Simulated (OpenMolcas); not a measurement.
Multiconfigurational calculation, with input and output: Ni²⁺

Ni²⁺, among 4 point charges of −1.5 e at 2.15 Å, square (D4h), whose field is part of the energies. Computed at this level: state-averaged SS-CASPT2, IPEA shift 0.25, imaginary shift 0.1 hartree, closed shells 3s 3p correlated, active space 8 electrons in the shell 3d, basis ANO-RCC-VDZP, DKH2 scalar Hamiltonian, spin-orbit coupling by RASSI with atomic mean-field integrals (OpenMolcas).

The program's output (extracts):
```
--- CASPT2 ---
Orbital specifications:
      -----------------------

      Symmetry species                           1   2
                                                ag  au
      Frozen orbitals                            2   3
      Inactive orbitals                          1   3
      Active orbitals                            5   0
      Secondary orbitals                         7  13
      Deleted orbitals                           0   0
      Number of basis functions                 15  19
Type of calculation                        SS-CASPT2
      Fock operator                              state-specific
      IPEA shift                                 0.25
      Real shift                                 0.00
      Imaginary shift                            0.10
      The input orbitals will be transformed to quasi-canonical
Reference energy:       -1521.1541664746
      E2 (Non-variational):      -0.4693174291
      Shift correction:          -0.0001362482
      E2 (Variational):          -0.4694536774
      Total energy:           -1521.6236201519
      Residual norm:              0.0000003585
      Reference weight:           0.93293
      Contributions to the CASPT2 correlation energy
      Active & Virtual Only:         -0.2349465744
      One Inactive Excited:          -0.1800609509
      Two Inactive Excited:          -0.0543099038
Reference energy:       -1521.1541664746
      E2 (Non-variational):      -0.4693174288
      Shift correction:          -0.0001362482
      E2 (Variational):          -0.4694536770
      Total energy:           -1521.6236201516
      Residual norm:              0.0000003585
      Reference weight:           0.93293
      Contributions to the CASPT2 correlation energy
      Active & Virtual Only:         -0.2349465739
      One Inactive Excited:          -0.1800609509
      Two Inactive Excited:          -0.0543099040
::    CASPT2 Root  1     Total energy:  -1521.62362015
::    CASPT2 Root  2     Total energy:  -1521.62362015
::    CASPT2 Root  3     Total energy:  -1521.61265533
::    CASPT2 Root  4     Total energy:  -1521.61503275
::    CASPT2 Root  5     Total energy:  -1521.60526837
::    CASPT2 Root  6     Total energy:  -1521.60526837
::    CASPT2 Root  7     Total energy:  -1521.59993551
::    CASPT2 Root  8     Total energy:  -1521.55136511
::    CASPT2 Root  9     Total energy:  -1521.51273631
::    CASPT2 Root 10     Total energy:  -1521.51273638
--- CASPT2 ---
Orbital specifications:
      -----------------------

      Symmetry species                           1   2
                                                ag  au
      Frozen orbitals                            2   3
      Inactive orbitals                          1   3
      Active orbitals                            5   0
      Secondary orbitals                         7  13
      Deleted orbitals                           0   0
      Number of basis functions                 15  19
Type of calculation                        SS-CASPT2
      Fock operator                              state-specific
      IPEA shift                                 0.25
      Real shift                                 0.00
      Imaginary shift                            0.10
      The input orbitals will be transformed to quasi-canonical
Reference energy:       -1521.0879501833
      E2 (Non-variational):      -0.4807289408
      Shift correction:          -0.0001403550
      E2 (Variational):          -0.4808692958
      Total energy:           -1521.5688194790
      Residual norm:              0.0000001318
      Reference weight:           0.93126
      Contributions to the CASPT2 correlation energy
      Active & Virtual Only:         -0.2401293656
      One Inactive Excited:          -0.1801109448
      Two Inactive Excited:          -0.0604886303
Reference energy:       -1521.0772251958
      E2 (Non-variational):      -0.4824323896
      Shift correction:          -0.0001415373
      E2 (Variational):          -0.4825739269
      Total energy:           -1521.5597991226
      Residual norm:              0.0000001954
      Reference weight:           0.93065
      Contributions to the CASPT2 correlation energy
      Active & Virtual Only:         -0.2399195472
      One Inactive Excited:          -0.1812343402
      Two Inactive Excited:          -0.0612785023
::    CASPT2 Root  1     Total energy:  -1521.56881948
::    CASPT2 Root  2     Total energy:  -1521.55979912
::    CASPT2 Root  3     Total energy:  -1521.55979912
::    CASPT2 Root  4     Total energy:  -1521.54598977
::    CASPT2 Root  5     Total energy:  -1521.54310033
::    CASPT2 Root  6     Total energy:  -1521.53702661
::    CASPT2 Root  7     Total energy:  -1521.53794614
::    CASPT2 Root  8     Total energy:  -1521.51627126
::    CASPT2 Root  9     Total energy:  -1521.51627126
::    CASPT2 Root 10     Total energy:  -1521.49210637
::    CASPT2 Root 11     Total energy:  -1521.49051260
::    CASPT2 Root 12     Total energy:  -1521.47531882
::    CASPT2 Root 13     Total energy:  -1521.47531882
::    CASPT2 Root 14     Total energy:  -1521.47134192
::    CASPT2 Root 15     Total energy:  -1521.36737934
```

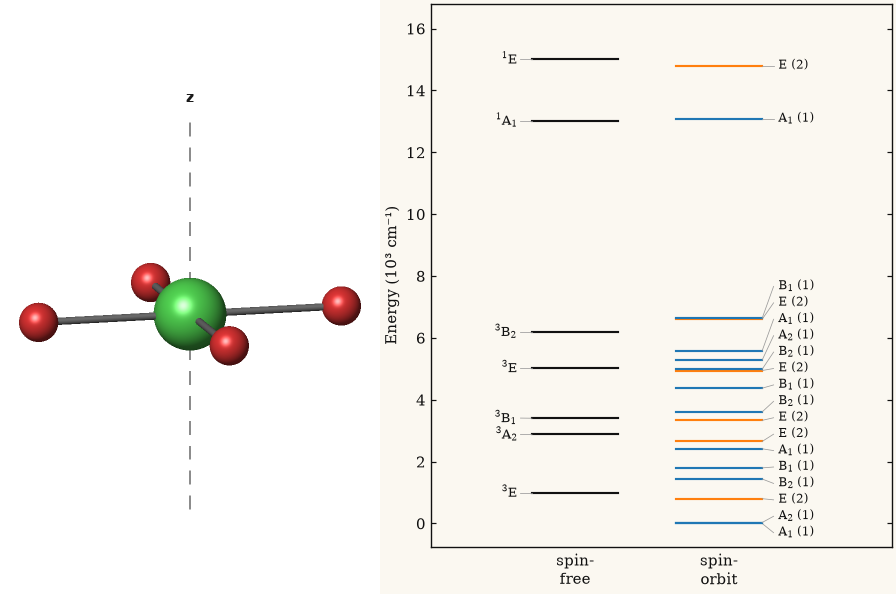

*Ni²⁺ (3d⁸) among 4 point charges of −1.5 e at 2.15 Å, arranged as: square (D4h), with its levels. Labels give the representation in O, Td, D4 or D3 as the site allows (double group for half-integer spin) where it could be assigned and, in brackets, the degeneracy; spin-free states, where drawn, share the zero of the spin-orbit levels.*

The ground level is A₁, non-degenerate, 100 % from states of spin multiplicity 3. The next level lies at 29 cm⁻¹ (A₂). The lowest spin-free state is ³E, from the free-ion F term; of the same spin there follow at 1,880 cm⁻¹ (³A₂), 2,410 cm⁻¹ (³B₁) and 4,030 cm⁻¹ (³E) above it.

Input file:
```
&GATEWAY
Coord
1

Ni 0.0 0.0 0.0
Basis=ANO-RCC-VDZP
Group=XYZ
NoMove
AngMom=0.0 0.0 0.0
AMFI
XField
2 Angstrom 0
2.150000 0.000000 0.000000 -1.500000
0.000000 2.150000 0.000000 -1.500000
&SEWARD
&RASSCF
FileOrb=start.orb
Symmetry=1
Spin=3
nActEl=8 0 0
Inactive=3 6
Ras2=5 0
CIRoot=10 10 1
SDav=10
CIMx=300
Iter=120 100
PrWF=0.3
OrbListing=Nothing
MaxOrb=0
>>> COPY $Project.JobIph JOB001
&RASSCF
FileOrb=start.orb
Symmetry=1
Spin=1
nActEl=8 0 0
Inactive=3 6
Ras2=5 0
CIRoot=15 15 1
SDav=15
CIMx=300
Iter=120 100
PrWF=0.3
OrbListing=Nothing
MaxOrb=0
>>> COPY $Project.JobIph JOB002
&RASSI
NrOfJobIphs=2 10 15
1 2 3 4 5 6 7 8 9 10
1 2 3 4 5 6 7 8 9 10 11 12 13 14 15
IphNames
JOB001
JOB002
EJob
SpinOrbit
DIPRint=1.0
SOCoupling=1000.0
Subsets=2
Property=9
'ANGMOM' 1 'ANGMOM' 2 'ANGMOM' 3 'MLTPL  1' 1 'MLTPL  1' 2 'MLTPL  1' 3
'AMFI' 1 'AMFI' 2 'AMFI' 3
SOProperty=3
'ANGMOM' 1 'ANGMOM' 2 'ANGMOM' 3
>>> COPY JOB001 $Project.JobIph
&CASPT2
Multistate=10 1 2 3 4 5 6 7 8 9 10
NoMult
Frozen=2 3
IPEA=0.25
Imaginary=0.1
MaxIter=60
WThr=0.0 0.3 0.05
PrWF=0.5
NoMix
>>> COPY JOB002 $Project.JobIph
&CASPT2
Multistate=15 1 2 3 4 5 6 7 8 9 10 11 12 13 14 15
NoMult
Frozen=2 3
IPEA=0.25
Imaginary=0.1
MaxIter=60
WThr=0.0 0.3 0.05
PrWF=0.5
NoMix
```

The file start.orb holds starting orbitals from an earlier step. A driver script formed the levels outside the program, from RASSI's spin-orbit matrix and the CASPT2 energies (for multi-state variants, the effective Hamiltonian), averaged over the components of each term or state. The log and the time are those of the CASPT2 step.

Launched with:
```bash
OMP_NUM_THREADS=1 MOLCAS_MEM=1689 MOLCAS_PROJECT=a pymolcas a.inp > a.log  # once for each step of the input, in one work folder
```

Summary:

- outcome: converged
- energy of the lowest spin-free term: −1521.62362 hartree
- energy of the lowest spin-orbit level: −1521.62815 hartree
- CASPT2 correlation energy: −0.4695 hartree
- largest spread among components of a term: 0.0 cm⁻¹
- lowest reference weight: 0.926
- hardware: 1 thread of Intel Xeon (Sapphire Rapids), 64 GiB of memory available, shared host
- wall time: 2.9 s

Notes:

Caveats: point charges lack covalency, field too small at true ligand charges.
